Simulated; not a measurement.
# Ca: phonon dispersion

Calcium (Ca) in the cubic space group Fm3̄m, a = 5.524 Å. Frequencies computed with PBE by density-functional perturbation theory on 4 × 4 × 4 wavevectors, at the computed lattice constants.

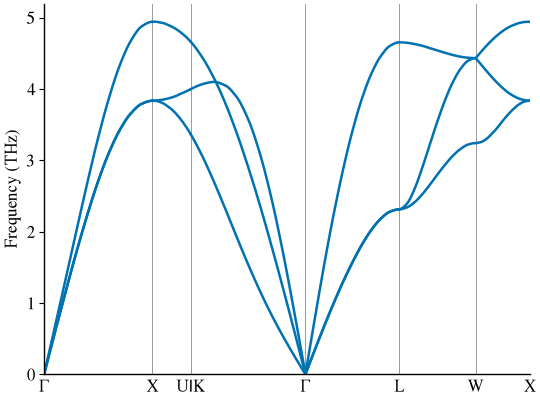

There is one atom in the primitive cell, so all three branches are acoustic. On the lines shown the spectrum ends at 4.94 THz, at X. The zero-point energy comes to 20.7 meV per atom.

| point | frequencies (THz) |
| --- | --- |
| Γ | 0.00 (3×) |
| X | 3.83 (2×), 4.94 |
| U, K | 3.37, 4.00, 4.66 |
| L | 2.31 (2×), 4.65 |
| W | 3.24, 4.43 (2×) |

The run (DFPT phonons and electron-phonon coupling, PBE, Ca, 1 atom, k-mesh 12×12×12, cutoff 420 eV, q-mesh 4×4×4, dense mesh 16×16×16) took 3.2 min on 4 threads of Arm Neoverse V1, shared host.
